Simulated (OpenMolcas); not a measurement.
# H2S (hydrogen sulfide): a chain of runs

We compute a single-point energy (UHF/3-21G), then a single-point energy (CASSCF(2,2)/3-21G), then the energy (CASPT2(2,2)/3-21G), then a single-point energy (SC-NEVPT2(2,2)/3-21G), then a single-point energy (MRCI(2,2)/3-21G) of H2S (hydrogen sulfide). 

Program for the calculation: OpenMolcas 26.06.

**What is known from experiment.**

For the gas, Raman spectroscopy puts the symmetric stretch ν₁ at 2602 cm⁻¹ at room temperature, in a natural fluid inclusion that also holds CH₄, CO₂ and N₂ [3]. Infrared absorption of H₂S diluted in SF₆ has its characteristic peak at 2625 cm⁻¹ [2]. The first is assigned to ν₁ but lies roughly 10 cm⁻¹ below the value of the isolated molecule, as expected for a dense gas mixture. The second is a maximum within the rotational structure, not a band origin, and does not separate the symmetric from the antisymmetric stretch.

In ice at 10 K, H₂S formed from SO₂ and H atoms absorbs at 2559 cm⁻¹ [1]. A small band at 1860 cm⁻¹ in the deuterium experiment is assigned to the D–S stretch of solid D₂S [1]. Both belong to molecules with neighbours, which lower the stretching frequency, so the gas values suit a free-molecule calculation better. Harmonic S–H frequencies should be expected roughly 4% above the measured fundamentals.

Photofragment excitation of jet-cooled H₂S in argon gives a single rovibronic line, 0₀₀–1₁₀ (upper–lower), at 71877.7 cm⁻¹, and a feature dominated by 1₁₀–0₀₀ at 71916.5 cm⁻¹ [4]. The rotationless band origin lies between them. These lines test energy differences between specific levels, not a vertical excitation energy.

Sources

[1] "Chemical pathways of SO2 with hydrogen atoms on interstellar ice analogues" (2024, arXiv:2411.09129)
[2] "Electrochemical and Infrared Absorption Spectroscopy Detection of SF6 Decomposition Products" (2017, doi:10.3390/s17112627)
[3] "Phase transitions in natural C-O-H-N-S fluid inclusions - implications for gas mixtures and the behavior of solid H2S at low temperatures" (2021, doi:10.1038/s41467-021-27269-6)
[4] "Rotational and nuclear-spin level dependent photodissociation dynamics of H2S" (2021, doi:10.1038/s41467-021-24782-6)

This is context; the session makes no direct comparison.

## 1. The system as given

The species is H2S (3 atoms), meant as a singlet with charge 0. SMILES: `S`. The S1–H3 distance was set to 2.012 Å, away from the relaxed value. At this shape a bond of the SMILES string is far longer than usual.

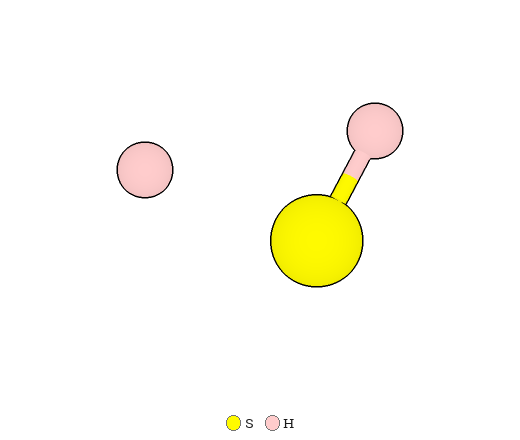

Viewed from a chosen angle; sulfur yellow, hydrogen pink.

## 2. The energy at UHF/3-21G (run 1)

input.xyz

```xyz
3

S      1.039950    -0.062350     0.569000
H      0.642350     1.215950     0.487500
H     -0.593400    -0.717100    -0.406300
```

step1.inp

```
&GATEWAY
BasLib=$CurrDir
Coord=input.xyz
Basis=3-21G
Group=NoSym
&SEWARD
&SCF
UHF
Scramble=0.25
PrOrbitals=1 1
```

The basis set 3-21G is read from a file made from the Basis Set Exchange's data (not shown).

Started as:

```
export MOLCAS_MEM=1860
pymolcas step1.inp > step1.log
```

The program printed:

```text
--- Start Module: gateway ---
[...]
--- Stop Module: gateway /rc=_RC_ALL_IS_WELL_ ---
--- Start Module: seward ---
[...]
      Basis functions           17
--- Stop Module: seward /rc=_RC_ALL_IS_WELL_ ---
--- Start Module: scf ---
[...]
       Convergence after  36 Iterations
[...]
::    Total SCF energy                               -396.6372216112
[...]
      Total spin, S                                     0.3720069053
[...]
      Total electronic charge=   18.000000
      Total            charge=   -0.000000
[...]
      Dipole Moment (debye):
      Origin of the operator (angstrom)=    0.9797   -0.0439    0.5377
                   X= -9.2173E-01               Y=  1.0679E+00               Z= -3.9450E-01           Total=  1.4648E+00
      Quadrupole Moment (debye*angstrom):
[...]
--- Stop Module: scf /rc=_RC_ALL_IS_WELL_ ---
[...]
```

Run time: 2.1 s. Hardware: 1 thread of Arm Neoverse V1, shared host; peak memory 0.37 GiB.

## 3. A single-point energy at CASSCF(2,2)/3-21G (run 2)

input.xyz is that of step 2.

step2.inp

```
>>> EXPORT MOLCAS_PRINT=2

&GATEWAY
  BasLib=$CurrDir
  Coord=input.xyz
  Basis=3-21G
  Group=NoSym

&SEWARD

&RASSCF
  FileOrb=$CurrDir/step1.UnaOrb
  Spin=1
  Nactel=2 0 0
  Inactive=8
  Ras2=2
  OrbListing=Nothing
```

The basis set 3-21G is read from a file made from the Basis Set Exchange's data (not shown).

Started as:

```
export MOLCAS_MEM=1860
pymolcas step2.inp > step2.log
```

The program printed:

```text
--- Start Module: gateway ---
[...]
--- Stop Module: gateway /rc=_RC_ALL_IS_WELL_ ---
--- Start Module: seward ---
[...]
      Basis functions           17
--- Stop Module: seward /rc=_RC_ALL_IS_WELL_ ---
--- Start Module: rasscf ---
[...]
      Number of active orbitals                  2
[...]
      Spin quantum number                      0.0
[...]
      Active orbitals                            2
[...]
      Number of CSFs                             3
[...]
      Number of root(s) required                 1
[...]
      Convergence after 10 iterations
[...]
      printout of CI-coefficients larger than  0.05 for root  1
      energy=    -396.670826
      conf/sym  11     Coeff  Weight
             1  20   0.95593 0.91381
             3  02  -0.29358 0.08619
      Natural orbitals and occupation numbers for root  1
      sym 1:   1.827620   0.172380
      ************************************************************************************************************************
      *                                                    Final results                                                     *
[...]
::    RASSCF root number  1 Total energy:   -396.67082648
[...]
      Total electronic charge=   18.000000
      Total            charge=   -0.000000
[...]
      Dipole Moment (debye):
      Origin of the operator (angstrom)=    0.9797   -0.0439    0.5377
                   X= -9.1925E-01               Y=  1.0663E+00               Z= -3.9330E-01           Total=  1.4617E+00
      Quadrupole Moment (debye*angstrom):
[...]
--- Stop Module: rasscf /rc=_RC_ALL_IS_WELL_ ---
[...]
```

Wall time 1.6 s (1 thread of Arm Neoverse V1, shared host); peak memory 0.37 GiB.

## 4. A single-point energy at CASPT2(2,2)/3-21G (run 3)

input.xyz is that of step 3.

step3.inp

```
&GATEWAY
BasLib = $CurrDir
Coord = input.xyz
Basis = 3-21G
Group = NoSym
&SEWARD
&RASSCF
FileOrb = $CurrDir/step2.RasOrb
Spin = 1
Nactel = 2 0 0
Inactive = 8
Ras2 = 2
OrbListing = Nothing
&CASPT2
Imaginary = 0.1
Frozen = 5
```

The basis set 3-21G is read from a file made from the Basis Set Exchange's data (not shown).

Started as:

```
export MOLCAS_MEM=1860
pymolcas step3.inp > step3.log
```

The program printed:

```text
--- Start Module: gateway ---
[...]
--- Stop Module: gateway /rc=_RC_ALL_IS_WELL_ ---
[...]
      Basis functions           17
[...]
--- Start Module: rasscf ---
[...]
      Number of active orbitals                  2
[...]
      Spin quantum number                      0.0
[...]
      Active orbitals                            2
[...]
      Number of CSFs                             3
[...]
      Number of root(s) required                 1
[...]
      Convergence after  4 iterations
[...]
      printout of CI-coefficients larger than  0.05 for root  1
      energy=    -396.670826
      conf/sym  11     Coeff  Weight
             1  20   0.95593 0.91381
             3  02  -0.29358 0.08619
      Natural orbitals and occupation numbers for root  1
      sym 1:   1.827621   0.172379
      ************************************************************************************************************************
      *                                                    Final results                                                     *
[...]
::    RASSCF root number  1 Total energy:   -396.67082648
[...]
      Total electronic charge=   18.000000
      Total            charge=   -0.000000
[...]
      Dipole Moment (debye):
      Origin of the operator (angstrom)=    0.9797   -0.0439    0.5377
                   X= -9.1926E-01               Y=  1.0663E+00               Z= -3.9330E-01           Total=  1.4617E+00
      Quadrupole Moment (debye*angstrom):
[...]
--- Stop Module: rasscf /rc=_RC_ALL_IS_WELL_ ---
--- Start Module: caspt2 ---
[...]
      E2 (Variational):          -0.0456614572
      Total energy:            -396.7164879335
[...]
      Reference weight:           0.97963
[...]
::    CASPT2 Root  1     Total energy:   -396.71648793
[...]
--- Stop Module: caspt2 /rc=_RC_ALL_IS_WELL_ ---
[...]
```

Run time: 1.6 s. Hardware: 1 thread of Arm Neoverse V1, shared host; peak memory 0.37 GiB.

## 5. A single-point energy at SC-NEVPT2(2,2)/3-21G (run 4)

input.xyz is that of step 4.

step4.inp

```
* H2S NEVPT2

&gateway
  baslib = $CurrDir
  coord = input.xyz
  basis = 3-21G
  group = NoSym

&seward

&rasscf
  fileorb = $CurrDir/step2.RasOrb
  spin = 1
  nactel = 2 0 0
  inactive = 8
  ras2 = 2
  orblisting = Nothing

&caspt2
  sc-nevpt2
  frozen = 5
```

The basis set 3-21G is read from a file made from the Basis Set Exchange's data (not shown).

Started as:

```
export MOLCAS_MEM=1860
pymolcas step4.inp > step4.log
```

The program printed:

```text
--- Start Module: gateway ---
[...]
--- Stop Module: gateway /rc=_RC_ALL_IS_WELL_ ---
[...]
      Basis functions           17
[...]
--- Start Module: rasscf ---
[...]
      Number of active orbitals                  2
[...]
      Spin quantum number                      0.0
[...]
      Active orbitals                            2
[...]
      Number of CSFs                             3
[...]
      Number of root(s) required                 1
[...]
      Convergence after  4 iterations
[...]
      printout of CI-coefficients larger than  0.05 for root  1
      energy=    -396.670826
      conf/sym  11     Coeff  Weight
             1  20   0.95593 0.91381
             3  02  -0.29358 0.08619
      Natural orbitals and occupation numbers for root  1
      sym 1:   1.827621   0.172379
      ************************************************************************************************************************
      *                                                    Final results                                                     *
[...]
::    RASSCF root number  1 Total energy:   -396.67082648
[...]
      Total electronic charge=   18.000000
      Total            charge=   -0.000000
[...]
      Dipole Moment (debye):
      Origin of the operator (angstrom)=    0.9797   -0.0439    0.5377
                   X= -9.1926E-01               Y=  1.0663E+00               Z= -3.9330E-01           Total=  1.4617E+00
      Quadrupole Moment (debye*angstrom):
[...]
--- Stop Module: rasscf /rc=_RC_ALL_IS_WELL_ ---
--- Start Module: caspt2 ---
[...]
      E2 (Variational):          -0.0457489240
[...]
      E2 (Variational):          -0.0457255677
      Total energy:            -396.7165520441
[...]
      Reference weight:           0.97942
[...]
::    SC-NEVPT2 Root  1     Total energy:   -396.71655204
[...]
--- Stop Module: caspt2 /rc=_RC_ALL_IS_WELL_ ---
[...]
```

Run time: 1.6 s. Hardware: 1 thread of Arm Neoverse V1, shared host; peak memory 0.37 GiB.

## 6. The energy at MRCI(2,2)/3-21G (run 5)

input.xyz is that of step 5.

step5.inp

```
&GATEWAY
  BASLIB=$CurrDir
  COORD=input.xyz
  BASIS=3-21G
  GROUP=NoSym

&SEWARD

&RASSCF
  FILEORB=$CurrDir/step2.RasOrb
  SPIN=1
  NACTEL=2 0 0
  INACTIVE=8
  RAS2=2
  ORBLISTING=Nothing

&MOTRA
  LUMORB
  FROZEN=5

&GUGA
  ELECTRONS=8
  SPIN=1
  INACTIVE=3
  ACTIVE=2
  CIALL=1

&MRCI
  SDCI
```

The basis set 3-21G is read from a file made from the Basis Set Exchange's data (not shown).

Started as:

```
export MOLCAS_MEM=1860
pymolcas step5.inp > step5.log
```

The program printed:

```text
--- Start Module: gateway ---
[...]
--- Stop Module: gateway /rc=_RC_ALL_IS_WELL_ ---
[...]
      Basis functions           17
[...]
      Number of active orbitals                  2
[...]
      Spin quantum number                      0.0
[...]
      Active orbitals                            2
[...]
      Number of CSFs                             3
[...]
      Number of root(s) required                 1
[...]
      Convergence after  4 iterations
[...]
      printout of CI-coefficients larger than  0.05 for root  1
      energy=    -396.670826
      conf/sym  11     Coeff  Weight
             1  20   0.95593 0.91381
             3  02  -0.29358 0.08619
      Natural orbitals and occupation numbers for root  1
      sym 1:   1.827621   0.172379
      ************************************************************************************************************************
      *                                                    Final results                                                     *
[...]
::    RASSCF root number  1 Total energy:   -396.67082648
[...]
      Dipole Moment (debye):
      Origin of the operator (angstrom)=    0.9797   -0.0439    0.5377
                   X= -9.1926E-01               Y=  1.0663E+00               Z= -3.9330E-01           Total=  1.4617E+00
      Quadrupole Moment (debye*angstrom):
[...]
--- Start Module: guga ---
[...]
--- Stop Module: guga /rc=_RC_ALL_IS_WELL_ ---
[...]
       (But an ACPF correction will be computed)
       USE THE DEFAULT ACPF G-VALUE GFAC=  0.25000000000000000
[...]
                      CI ENERGY:  -396.72637587
[...]
                ACPF CORRECTION:    -0.00136078
[...]
      Total electronic charge=   18.000000
      Total            charge=   -0.000000
[...]
     ACPF CORRECTION:     -0.00136078
[...]
  CI State   1     Total energy:   -396.72637587     QDav:     -0.00182932     QACPF:     -0.00136078
[...]
```

It took 1.7 s on 1 thread of Arm Neoverse V1, shared host; peak memory 0.37 GiB.

## 7. What came out

| quantity | value |
| --- | --- |
| run 1, UHF/3-21G: total energy | -396.63722 Eh |
| run 1, UHF/3-21G: dipole moment | 1.46 D |
| run 1, UHF/3-21G: HOMO energy | -10.40 eV |
| run 1, UHF/3-21G: LUMO energy | 0.89 eV |
| run 1, UHF/3-21G: HOMO–LUMO gap | 11.29 eV |
| run 1, UHF/3-21G: ⟨S²⟩ | 0.510 |
| run 2, CASSCF(2,2)/3-21G: total energy | -396.67083 Eh |
| run 2, CASSCF(2,2)/3-21G: dipole moment (CASSCF density) | 1.46 D |
| run 3, CASPT2(2,2)/3-21G: total energy | -396.71649 Eh |
| run 3, CASPT2(2,2)/3-21G: dipole moment (CASSCF density) | 1.46 D |
| run 4, SC-NEVPT2(2,2)/3-21G: total energy | -396.71655 Eh |
| run 4, SC-NEVPT2(2,2)/3-21G: dipole moment (CASSCF density) | 1.46 D |
| run 5, MRCI(2,2)/3-21G: total energy | -396.72638 Eh |
| run 5, MRCI(2,2)/3-21G: dipole moment (CASSCF density) | 1.46 D |

⟨S²⟩ (run 1, UHF/3-21G) is 0.51 where a pure singlet has 0.00: the reference is spin-contaminated. Mulliken charges (run 1, UHF/3-21G) run from -0.13 on S1 to +0.07 on H3; they depend strongly on the basis. Mulliken charges (run 2, CASSCF(2,2)/3-21G) run from -0.13 on S1 to +0.07 on H3. Mulliken charges (run 3, CASPT2(2,2)/3-21G) of the CASSCF density run from -0.13 on S1 to +0.07 on H3; they depend strongly on the basis. Mulliken charges (run 5, MRCI(2,2)/3-21G) of the CASSCF density run from -0.13 on S1 to +0.07 on H3.
